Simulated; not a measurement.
# Cu3B5Pt: from a guess to a relaxed structure, part 3 of 4

Where does this trial cell of Cu3B5Pt go when cell and atoms are let free?

DFT PBE, scalar-relativistic, plane waves, PAW. Earlier steps stand in the parts before.

**4. Final relaxation**

The end of the coarse run is made exact in the group found at a tolerance of 0.06 Å and reduced to its primitive cell.

File input.yaml:

```yaml
crystal:
  lattice:
    - [5.2292074122, 0.0, 0.0]
    - [-2.6146037061, 4.5286264606, 0.0]
    - [0.0, 0.0, 3.5931384378]
  atoms:
    - { symbol: Cu, position: [0.5124673738, 0.0, 0.5] }
    - { symbol: Cu, position: [0.4875326262, 0.4875326262, 0.5] }
    - { symbol: Cu, position: [0.0, 0.5124673738, 0.5] }
    - { symbol: B, position: [0.3121496648, 0.0, 0.0] }
    - { symbol: B, position: [0.0, 0.3121496648, 0.0] }
    - { symbol: B, position: [0.6666666667, 0.3333333333, 0.0] }
    - { symbol: B, position: [0.3333333333, 0.6666666667, 0.0] }
    - { symbol: B, position: [0.6878503352, 0.6878503352, 0.0] }
    - { symbol: Pt, position: [0.0, 0.0, 0.5] }
basis:
  ecutwfc: 420
kpoints:
  mp_grid: { grid: [12, 12, 10] }
hamiltonian:
  xc: pbe
scf:
  occupations: { method: gaussian, width: 0.1 }
output:
  forces: true
  stress: true
  eigenvalues: true
  write_density: true
  write_potential: true
  elf: true
  volumetric_format: npy
relax:
  adjacent_minimum: "off"
  f_tol: 0.01
  max_steps: 80
  cell: { stress_tol: 0.05 }
```

The run is started by

```console
$ dft run input.yaml --threads 1 --pin off --max-ram 2560MiB --backend cpu --events-out ev --progress --plain --runs-dir out
```

Standard output:

```text
Warning: RAYON_NUM_THREADS=1 ignored (pool sized by the plan → 1); use --threads N
Engine: dft, aarch64-unknown-linux-gnu
Pseudopotentials: kind: paw
Pseudopotential: Cu, paw, valence charge 19, recommended cutoff 420 eV (normal), Cu.paw
Pseudopotential: B, paw, valence charge 3, recommended cutoff 420 eV (normal), B.paw
Pseudopotential: Pt, paw, valence charge 18, recommended cutoff 420 eV (normal), Pt.paw
Functional definition: PBE
  parameter kappa = 0.804
  parameter beta = 0.06672455060314922
  exchange = pbe_x(kappa = kappa, mu = beta*pi^2/3)
  correlation = pbe_c(beta = beta)
Crystal: 9 atoms, lattice volume = 85.090 Å³
Basis set: ecut = 420 eV, 1651 PW (Γ), exchange–correlation on 72×72×50 points (8 copies of the dense FFT grid, shifted against one another)
Bands: 54, of which v1, the nominal top of the filled ones, is band 45 counted from 1 (44 counted from 0)
Symmetry: 12 space group operations
Space group: P-62m (ITA 189), of the structure as read, at distance tolerance 4.4e-5 Å
k-points: 114 of 1440 (time reversal used)
Non-local potential: Cu, projectors of the file, l = 0: 3, l = 1: 2, l = 2: 3, l = 3: 1
Non-local potential: B, projectors of the file, l = 0: 2, l = 1: 2, l = 2: 1
Non-local potential: Pt, projectors of the file, l = 0: 3, l = 1: 2, l = 2: 2, l = 3: 1
PAW form: soft (Blöchl's): semilocal exchange-correlation on the pseudo side does not see the compensation charge
PAW one-centre angular grid: Cu, 590 points (default); XC on 64 Gauss nodes
PAW one-centre angular grid: B, 110 points (default); XC on 64 Gauss nodes
PAW one-centre angular grid: Pt, 590 points (default); XC on 64 Gauss nodes
Initial density: superposition of atomic densities (neutral atoms: chi_scale 0, normalization atom), corrected by the library's trained network
Initial wavefunctions: pseudopotential atomic-orbital guess
Functional: x = pbe(κ = 0.804, μ = 0.2195149727645171), c = pbe(β = 0.06672455060314922)
SCF iter   1: F=—  HF=-33174.889391 eV  |F-HF|=—  |Δ(HF+E_count)|=         —  Δρ=6.12e-3  dr2=2.87e-2  ethr=1.77e-3  ⟨swp⟩=5.6  Hψ=23068  notcnv=0  defer=63
preconditioner: auto → Kerker (q_TF=auto, 2.754 Å⁻¹)  [metal: Δε(μ)=0.025 eV  Ē_g=8.577 eV  σ=0.100 eV  W_gap=0.14  n_scr=26 (ndim 8)  ℏωp=30.7 eV  f_vac=0.000  D(μ)=3.08/eV (n_scr^D=26)]
SCF iter   2: F=—  HF=-33174.886719 eV  |F-HF|=—  |Δ(HF+E_count)|=   2.67e-3  Δρ=3.22e-3  dr2=9.15e-3  ethr=3.19e-5  ⟨swp⟩=2.0  Hψ=7632  notcnv=0  defer=100
SCF iter   3: F=—  HF=-33174.885615 eV  |F-HF|=—  |Δ(HF+E_count)|=   1.10e-3  Δρ=1.77e-3  dr2=2.68e-3  ethr=1.02e-5  ⟨swp⟩=2.0  Hψ=8715  notcnv=0  defer=100
SCF iter   4: F=—  HF=-33174.885065 eV  |F-HF|=—  |Δ(HF+E_count)|=   5.50e-4  Δρ=4.28e-4  dr2=2.86e-4  ethr=2.98e-6  ⟨swp⟩=2.0  Hψ=7905  notcnv=0  defer=100
SCF iter   5: F=—  HF=-33174.885011 eV  |F-HF|=—  |Δ(HF+E_count)|=   5.41e-5  Δρ=1.35e-4  dr2=1.45e-5  ethr=3.18e-7  ⟨swp⟩=2.0  Hψ=8733  notcnv=0  defer=100
SCF iter   6: F=—  HF=-33174.885047 eV  |F-HF|=—  |Δ(HF+E_count)|=   3.58e-5  Δρ=3.80e-5  dr2=1.50e-6  ethr=1.61e-8  ⟨swp⟩=2.0  Hψ=8627  notcnv=0  defer=100
SCF iter   7: F=-33174.885047 eV  HF=-33174.885047 eV  |F-HF|=2.74e-8  |Δ(HF+E_count)|=   2.02e-7  Δρ=9.43e-6  dr2=6.40e-8  ethr=1.11e-10  ⟨swp⟩=11.1  Hψ=43248  notcnv=0
SCF 1 converged in 7 iterations: F = -33174.885047 eV  dr2 = 6.40e-8
relax step   1: F+E_penalty+E_count = -33174.88504665 eV  Δ(F+E_penalty+E_count) = +0.000e0 eV  max|allowed force component| = 3.806e-2 eV/Å  Δτ_max = 0.0000 Å  P = +0.139 GPa  Ω = 85.090 Å³  (7 SCF iters, dr2 threshold 1.00e-7 eV, accepted)
Crystal: 9 atoms, lattice volume = 85.104 Å³
Basis set: ecut = 420 eV, 1649 PW (Γ), exchange–correlation on 72×72×50 points (8 copies of the dense FFT grid, shifted against one another)
Initial density: handed on by an earlier stage of this run
Initial wavefunctions: those handed on with the density
iter 1 solved again at ethr=7.92e-8 eV; its pass at ethr=3.10e-3 eV (dr2=7.13e-5 eV) is discarded
SCF iter   1: F=—  HF=-33174.885547 eV  |F-HF|=—  |Δ(HF+E_count)|=         —  Δρ=3.67e-4  dr2=7.25e-5  ethr=7.92e-8  ⟨swp⟩=2.6  Hψ=25013  notcnv=0
preconditioner: auto → Kerker (q_TF=auto, 2.754 Å⁻¹)  [metal: Δε(μ)=0.020 eV  Ē_g=8.544 eV  σ=0.100 eV  W_gap=0.11  n_scr=26 (ndim 8)  ℏωp=30.7 eV  f_vac=0.000  D(μ)=3.01/eV (n_scr^D=26)]
SCF iter   2: F=—  HF=-33174.885557 eV  |F-HF|=—  |Δ(HF+E_count)|=   1.08e-5  Δρ=2.04e-4  dr2=2.55e-5  ethr=7.92e-8  ⟨swp⟩=1.0  Hψ=6156  notcnv=0
SCF iter   3: F=—  HF=-33174.885550 eV  |F-HF|=—  |Δ(HF+E_count)|=   7.35e-6  Δρ=6.42e-5  dr2=2.39e-6  ethr=2.84e-8  ⟨swp⟩=2.2  Hψ=9330  notcnv=0
SCF iter   4: F=—  HF=-33174.885549 eV  |F-HF|=—  |Δ(HF+E_count)|=   7.65e-7  Δρ=1.83e-5  dr2=4.18e-7  ethr=2.66e-9  ⟨swp⟩=2.0  Hψ=9487  notcnv=0
iter 5 did not close the SCF: its close was put off for the readings that it lacked (scf_convergence_deferred on its scf_iter line)
SCF iter   5: F=-33174.885549 eV  HF=-33174.885549 eV  |F-HF|=4.97e-8  |Δ(HF+E_count)|=   8.65e-8  Δρ=6.84e-6  dr2=5.12e-8  ethr=4.65e-10  ⟨swp⟩=2.0  Hψ=8866  notcnv=0
SCF iter   6: F=-33174.885549 eV  HF=-33174.885549 eV  |F-HF|=1.95e-9  |Δ(HF+E_count)|=   1.12e-8  Δρ=1.21e-6  dr2=2.73e-9  ethr=5.69e-11  ⟨swp⟩=5.6  Hψ=36359  notcnv=0
SCF 2 converged in 6 iterations: F = -33174.885549 eV  dr2 = 2.73e-9
relax step   2: F+E_penalty+E_count = -33174.88554917 eV  Δ(F+E_penalty+E_count) = -5.025e-4 eV  max|allowed force component| = 3.315e-2 eV/Å  Δτ_max = 0.0020 Å  P = +0.046 GPa  Ω = 85.104 Å³  energy of the carried Pulay correction = -1.828e-5 eV  (6 SCF iters, dr2 threshold 3.38e-7 eV, accepted)
Crystal: 9 atoms, lattice volume = 84.992 Å³
iter 1 solved again at ethr=5.71e-7 eV; its pass at ethr=3.10e-3 eV (dr2=5.14e-4 eV) is discarded
SCF iter   1: F=—  HF=-33174.886381 eV  |F-HF|=—  |Δ(HF+E_count)|=         —  Δρ=9.14e-4  dr2=4.99e-4  ethr=5.71e-7  ⟨swp⟩=2.1  Hψ=25661  notcnv=0
preconditioner: auto → Kerker (q_TF=auto, 2.754 Å⁻¹)  [metal: Δε(μ)=0.001 eV  Ē_g=8.554 eV  σ=0.100 eV  W_gap=0.01  n_scr=26 (ndim 8)  ℏωp=30.7 eV  f_vac=0.000  D(μ)=2.94/eV (n_scr^D=26)]
SCF iter   2: F=—  HF=-33174.886294 eV  |F-HF|=—  |Δ(HF+E_count)|=   8.69e-5  Δρ=4.96e-4  dr2=1.54e-4  ethr=5.54e-7  ⟨swp⟩=1.1  Hψ=6162  notcnv=0
SCF iter   3: F=—  HF=-33174.886257 eV  |F-HF|=—  |Δ(HF+E_count)|=   3.68e-5  Δρ=1.76e-4  dr2=2.33e-5  ethr=1.72e-7  ⟨swp⟩=2.0  Hψ=9017  notcnv=0
SCF iter   4: F=—  HF=-33174.886248 eV  |F-HF|=—  |Δ(HF+E_count)|=   9.16e-6  Δρ=4.26e-5  dr2=2.49e-6  ethr=2.59e-8  ⟨swp⟩=2.0  Hψ=8646  notcnv=0
SCF iter   5: F=—  HF=-33174.886247 eV  |F-HF|=—  |Δ(HF+E_count)|=   5.43e-7  Δρ=1.63e-5  dr2=2.44e-7  ethr=2.77e-9  ⟨swp⟩=2.0  Hψ=9206  notcnv=0
SCF iter   6: F=-33174.886247 eV  HF=-33174.886247 eV  |F-HF|=1.20e-8  |Δ(HF+E_count)|=   5.63e-8  Δρ=3.78e-6  dr2=2.03e-8  ethr=1.60e-10  ⟨swp⟩=7.7  Hψ=37385  notcnv=0
SCF 3 converged in 6 iterations: F = -33174.886247 eV  dr2 = 2.03e-8
relax step   3: F+E_penalty+E_count = -33174.88624703 eV  Δ(F+E_penalty+E_count) = -6.979e-4 eV  max|allowed force component| = 2.930e-3 eV/Å  Δτ_max = 0.0047 Å  P = +0.078 GPa  Ω = 84.992 Å³  energy of the carried Pulay correction = +1.280e-4 eV  (6 SCF iters, dr2 threshold 1.44e-7 eV, accepted)
[... 10 lines left out ...]
relax step   4: F+E_penalty+E_count = -33174.88616645 eV  Δ(F+E_penalty+E_count) = +8.059e-5 eV  max|allowed force component| = 3.275e-3 eV/Å  Δτ_max = 0.0002 Å  P = -0.074 GPa  Ω = 85.056 Å³  energy of the carried Pulay correction = +4.388e-5 eV  (6 SCF iters, dr2 threshold 2.59e-8 eV, accepted)
[... 11 lines left out ...]
relax step   5: F+E_penalty+E_count = -33174.88621102 eV  Δ(F+E_penalty+E_count) = -4.458e-5 eV  max|allowed force component| = 8.232e-4 eV/Å  Δτ_max = 0.0002 Å  P = +0.003 GPa  Ω = 85.027 Å³  energy of the carried Pulay correction = +8.144e-5 eV  (6 SCF iters, dr2 threshold 1.55e-8 eV, accepted)
Basis set: ecut = 420 eV, 1649 PW (Γ), exchange–correlation on 72×72×48 points (8 copies of the dense FFT grid, shifted against one another)
Initial wavefunctions: pseudopotential atomic-orbital guess (no wavefunctions were taken with the density)
iter 1 solved again at ethr=5.71e-8 eV; its pass at ethr=3.10e-3 eV (dr2=5.14e-5 eV) is discarded
SCF iter   1: F=—  HF=-33174.886133 eV  |F-HF|=—  |Δ(HF+E_count)|=         —  Δρ=9.31e-5  dr2=1.60e-7  ethr=5.71e-8  ⟨swp⟩=3.4  Hψ=36647  notcnv=0
preconditioner: auto → Kerker (q_TF=auto, 2.754 Å⁻¹)  [metal: Δε(μ)=0.004 eV  Ē_g=8.553 eV  σ=0.100 eV  W_gap=0.02  n_scr=26 (ndim 8)  ℏωp=30.7 eV  f_vac=0.000  D(μ)=2.94/eV (n_scr^D=26)]
SCF iter   2: F=—  HF=-33174.886142 eV  |F-HF|=—  |Δ(HF+E_count)|=   9.02e-6  Δρ=4.74e-5  dr2=4.37e-8  ethr=1.78e-10  ⟨swp⟩=2.0  Hψ=10978  notcnv=0
SCF iter   3: F=—  HF=-33174.886147 eV  |F-HF|=—  |Δ(HF+E_count)|=   5.36e-6  Δρ=2.37e-6  dr2=2.15e-9  ethr=4.86e-11  ⟨swp⟩=1.6  Hψ=8133  notcnv=0
iter 4 did not close the SCF: its close was put off for the readings that it lacked (scf_convergence_deferred on its scf_iter line)
SCF iter   4: F=-33174.886147 eV  HF=-33174.886147 eV  |F-HF|=2.18e-11  |Δ(HF+E_count)|=   1.24e-9  Δρ=3.30e-7  dr2=5.77e-11  ethr=2.39e-12  ⟨swp⟩=2.1  Hψ=9113  notcnv=0
iter 5 did not close the SCF: its close was put off for the readings that it lacked (scf_convergence_deferred on its scf_iter line)
SCF iter   5: F=-33174.886147 eV  HF=-33174.886147 eV  |F-HF|=7.28e-12  |Δ(HF+E_count)|=  5.09e-11  Δρ=1.20e-7  dr2=1.59e-11  ethr=1.00e-12  ⟨swp⟩=1.0  Hψ=6156  notcnv=0
iter 6 did not close the SCF: its close was put off for the readings that it lacked (scf_convergence_deferred on its scf_iter line)
SCF iter   6: F=-33174.886147 eV  HF=-33174.886147 eV  |F-HF|=0.00e0  |Δ(HF+E_count)|=  7.28e-12  Δρ=5.80e-8  dr2=3.41e-12  ethr=1.00e-12  ⟨swp⟩=1.0  Hψ=6156  notcnv=0
iter 7 did not close the SCF: its close was put off for the readings that it lacked (scf_convergence_deferred on its scf_iter line)
SCF iter   7: F=-33174.886147 eV  HF=-33174.886147 eV  |F-HF|=0.00e0  |Δ(HF+E_count)|=  1.46e-11  Δρ=1.49e-8  dr2=2.50e-13  ethr=1.00e-12  ⟨swp⟩=1.0  Hψ=6156  notcnv=0
SCF iter   8: F=-33174.886147 eV  HF=-33174.886147 eV  |F-HF|=0.00e0  |Δ(HF+E_count)|=    0.00e0  Δρ=6.40e-9  dr2=2.52e-14  ethr=1.00e-12  ⟨swp⟩=3.0  Hψ=21751  notcnv=0
SCF 6 converged in 8 iterations: F = -33174.886147 eV  dr2 = 2.52e-14
relax step   6: F+E_penalty+E_count = -33174.88614711 eV  Δ(F+E_penalty+E_count) = +6.392e-5 eV  max|allowed force component| = 7.966e-4 eV/Å  Δτ_max = 0.0000 Å  P = +0.002 GPa  Ω = 85.027 Å³  stress off target by 6.85e-3 GPa  SCF on the basis re-selected at this cell (its energy is not comparable with the rows above)  (8 SCF iters)
basis re-selected at this cell: Δ(F+E_penalty+E_count) = +6.392e-5 eV, ΔP = -0.001 GPa vs the last step (what re-selecting the basis moved, of the pressure what is left beyond the Pulay correction that the steps carried, after the strain that the cell walked since its last selection, with what the two solves' SCF thresholds leave and, on support functions, any second-order correction that the steps lacked; it is no measure of the basis error at this ecutwfc). The dense FFT grid was sized anew with the basis: this SCF ran on 36×36×24 points, the steps before it on 36×36×25, so part of this shift can come from that change (see relax.cell in the input reference). This SCF's stress stands 6.85e-3 GPa from its target on what of the cell is left free (relax.cell.stress_tol is 5.00e-2 GPa) and its largest allowed force component is 7.97e-4 eV/Å (relax.f_tol is 1.00e-2 eV/Å): within both
SCF converged after 8 iterations
Free energy (F): -33174.886147 eV
Harris-Foulkes:  -33174.886147 eV  (|F-HF|=0.00e0)
Internal energy: -33174.871447 eV  (E = F + TS)
E sigma→0 (E₀):  -33174.878797 eV
Entropy (-TS):   -0.014701 eV (-1.633 meV/atom)
Fermi energy:    15.449837 eV
--- Per-component energies (eV) ---
  E_band       = -1319.787755
  E_kinetic    = 1770.304424
  E_local      = -16636.069555  (includes V_loc(G=0)·N_el)
  E_nonlocal   = 1428.450496
  E_hartree    = 7305.738317
  E_xc         = -689.962468
  E_vxc        = -839.090025  (∫ρ·V_xc dr)
  E_paw        = -14834.134080  (= ΣΔE_a)
  E_vpaw       = -1654.860780  (= ΣTr[D̂ρ^β])
  E_aug_tail   = 0.001043  (compensation charges beyond the density's cutoff)
  E_ewald      = -11519.199624
  E_smearing   = -0.014701  (= −TS)
  E_closure    = 0.000000  (closes the sum)
  Σ components = -33174.886147   (vs F -33174.886147, Δ=0.00e0)
--- Forces (eV/Å), atoms counted from 1 ---
  atom   1  Cu    -0.00079664     0.00000000    -0.00000000
  atom   2  Cu     0.00039832     0.00068991    -0.00000000
  atom   3  Cu     0.00039832    -0.00068991     0.00000000
  atom   4  B     -0.00053020     0.00000000     0.00000000
  atom   5  B      0.00026510    -0.00045917     0.00000000
  atom   6  B     -0.00000000    -0.00000000    -0.00000000
  atom   7  B     -0.00000000     0.00000000     0.00000000
  atom   8  B      0.00026510     0.00045917     0.00000000
  atom   9  Pt    -0.00000000     0.00000000     0.00000000
  max |Σ_I F_I| component: 2.63e-16 eV/Å
--- Stress (GPa, compression-positive) ---
        0.006845       0.000000       0.000000
        0.000000       0.006845      -0.000000
        0.000000      -0.000000      -0.006299
  P = ⅓ Tr σ = 0.0025 GPa (0.025 kbar)
--- Band table (eV; the first three rows and the last of 114) ---
  k-point 0: bands = ["-97.6885", "-97.6837", "-97.6837", "-83.2507", "-55.1223", "-55.1166", "-55.1166", "-55.0633", "-55.0633", "-55.0505", "-55.0400", "-54.9985", "-54.9985", "-37.5384", "-37.4624", "-37.4624", "2.4379", "7.0568", "7.0568", "7.8545", "8.5037", "9.9061", "9.9167", "9.9167", "10.1672", "10.1672", "10.4171", "10.4171", "10.5452", "10.7995", "11.2814", "12.0140", "12.0140", "12.5001", "12.5001", "12.9686", "13.1018", "13.1018", "13.2289", "13.6117", "13.6117", "14.5747", "14.5747", "15.2486", "17.6712", "17.6712", "18.4907", "18.4907", "19.3384", "19.6215", "20.2753", "20.6705", "21.6101", "21.6101"]
  k-point 1: bands = ["-97.6885", "-97.6837", "-97.6837", "-83.2507", "-55.1223", "-55.1167", "-55.1167", "-55.0633", "-55.0633", "-55.0505", "-55.0400", "-54.9985", "-54.9985", "-37.5396", "-37.4623", "-37.4623", "2.5421", "7.1326", "7.1326", "7.8267", "8.6267", "9.4758", "9.4758", "9.6560", "10.4141", "10.4141", "10.6585", "10.7034", "10.7034", "10.7259", "11.3316", "12.0284", "12.0284", "12.4728", "12.4728", "12.8042", "13.0674", "13.0674", "13.2297", "13.5821", "13.5821", "14.4247", "14.4247", "15.3336", "17.6067", "17.6067", "18.3243", "18.3836", "18.3836", "19.6946", "20.3396", "21.4964", "21.4964", "21.6868"]
  k-point 2: bands = ["-97.6885", "-97.6837", "-97.6837", "-83.2506", "-55.1225", "-55.1169", "-55.1169", "-55.0633", "-55.0633", "-55.0505", "-55.0400", "-54.9985", "-54.9985", "-37.5427", "-37.4620", "-37.4620", "2.8476", "7.3352", "7.3352", "7.7597", "8.6678", "9.0816", "9.0816", "9.2326", "10.4001", "10.4001", "10.6923", "10.9792", "11.3389", "11.3389", "11.4028", "12.0839", "12.0839", "12.4061", "12.4061", "12.5626", "13.0114", "13.0114", "13.2323", "13.4288", "13.4288", "14.1038", "14.1038", "15.2760", "16.8961", "17.2275", "17.2275", "18.4086", "18.4086", "19.2590", "20.9762", "20.9762", "21.0556", "23.3914"]
  k-point 113: bands = ["-97.6861", "-97.6861", "-97.6837", "-83.2505", "-55.1202", "-55.1202", "-55.1174", "-55.0597", "-55.0520", "-55.0520", "-55.0241", "-55.0241", "-55.0018", "-37.5508", "-37.4622", "-37.4622", "5.3025", "5.3025", "6.8866", "8.5751", "8.5751", "8.9586", "9.4161", "9.4161", "10.9147", "10.9147", "11.5249", "11.5249", "11.5927", "11.6089", "11.6673", "11.6673", "11.7893", "11.9781", "11.9781", "12.0544", "12.4833", "12.4833", "12.8118", "13.1223", "13.1247", "13.2731", "13.2731", "14.6947", "14.6947", "15.2479", "18.0114", "18.0114", "19.2763", "19.6460", "19.6460", "22.5226", "22.5226", "23.3171"]
--- Relaxed structure (5 steps of the walk, 5 accepted, 1 SCFs on fresh bases) ---
  F+E_penalty+E_count = -33174.88614711 eV   max|allowed force component| = 7.966e-4 eV/Å   (the final SCF, on the basis selected at the relaxed cell)
  cell:  # Å, volume = 85.0275 Å³
    - [5.236276958878842, -9.254324850102251e-34, 2.0070390866963403e-19]
    - [-2.618138479439421, 4.534748867640202, -1.003519543348175e-19]
    - [1.3790941380081925e-19, -3.802236106522572e-34, 3.580827684028716]
  atoms:
    - { symbol: Cu, position: [0.5135995314658833, 1.995090163127707e-21, 0.4999999999999999] }
    - { symbol: Cu, position: [0.48640046853411656, 0.48640046853411656, 0.4999999999999999] }
    - { symbol: Cu, position: [-1.3168651590036148e-20, 0.5135995314658833, 0.4999999999999999] }
    - { symbol: B, position: [0.31124648906481667, 1.99509016312758e-21, 2.4321656951504758e-20] }
    - { symbol: B, position: [5.500136719114079e-40, 0.31124648906481667, -1.2160828475752421e-20] }
    - { symbol: B, position: [0.6666666666666667, 0.3333333333333333, 3.611118645726067e-35] }
    - { symbol: B, position: [0.3333333333333333, 0.6666666666666667, 1.9203030038533562e-35] }
    - { symbol: B, position: [0.6887535109351833, 0.6887535109351833, -1.2160828475752248e-20] }
    - { symbol: Pt, position: [1.9139432104708836e-20, 1.995090163127693e-21, 0.4999999999999999] }
```

Run time: 11 min. Hardware: 1 thread of Arm Neoverse N1, shared host; peak memory 0.64 GiB.

The steps of the relaxation:

| step | E - E(step 1) (eV/cell) | largest force component (eV/Å) | pressure (GPa) | volume (Å³) |
| --- | --- | --- | --- | --- |
| 1 | 0.0000 | 0.0381 | 0.14 | 85.09 |
| 2 | -0.0005 | 0.0331 | 0.05 | 85.10 |
| 3 | -0.0012 | 0.0029 | 0.08 | 84.99 |
| 4 | -0.0011 | 0.0033 | -0.07 | 85.06 |
| 5 | -0.0012 | 0.0008 | 0.00 | 85.03 |
| 6 | -0.0011 | 0.0008 | 0.00 | 85.03 |

Step 1 is the start. Step 6 repeats the geometry before it on a plane-wave basis chosen anew for that cell, so its energy need not be comparable with the rows above.

|  | before | after | change |
| --- | --- | --- | --- |
| a (Å) | 5.229 | 5.236 | +0.1 % |
| b (Å) | 5.229 | 5.236 | +0.1 % |
| c (Å) | 3.593 | 3.581 | -0.3 % |
| volume (Å³/atom) | 9.45 | 9.45 | -0.1 % |
| shortest distance (Å) | 1.801 | 1.806 | +0.3 % |
| space group (0.01 Å) | P-62m | P-62m | same |

Forces and stress were held to the start's 12 operations: a distortion of lower symmetry was not tested.

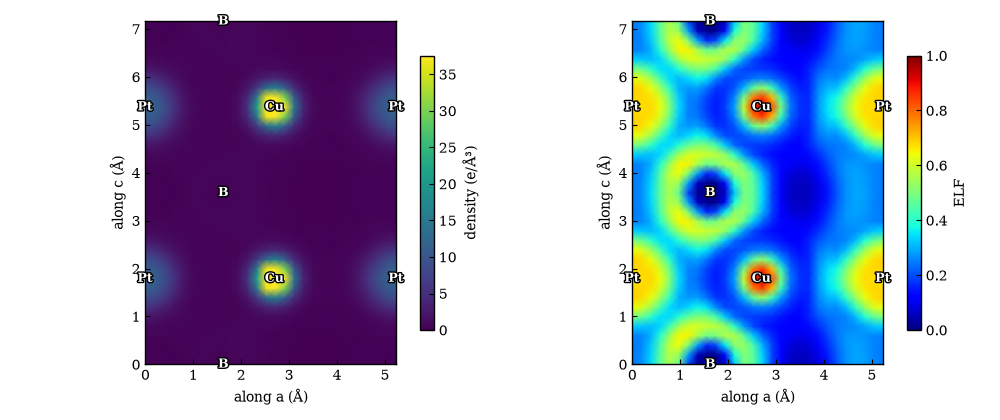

Density (left) and ELF (right) in a lattice plane of the grid's cell (edges 5.24 and 3.58 Å, at 0.000 of the third edge), which holds Cu and B and Pt. Only atoms in the plane are labelled; the density scale stops at 37.57 e/Å³. Both are smooth fields of the valence electrons: close to the nuclei they are not physical.

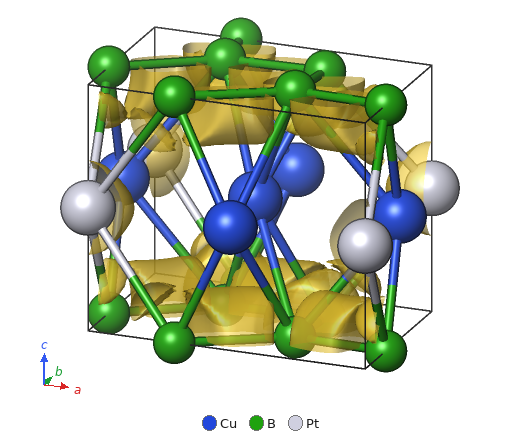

Surface of ELF = 0.59, drawn in one cell.

Maxima of ELF outside the ion cores: 0.92 on the B–B line, 0.9 Å from B; 0.65 in the shell around B, 0.8 Å from B.

(Continued in part 4 of 4.)
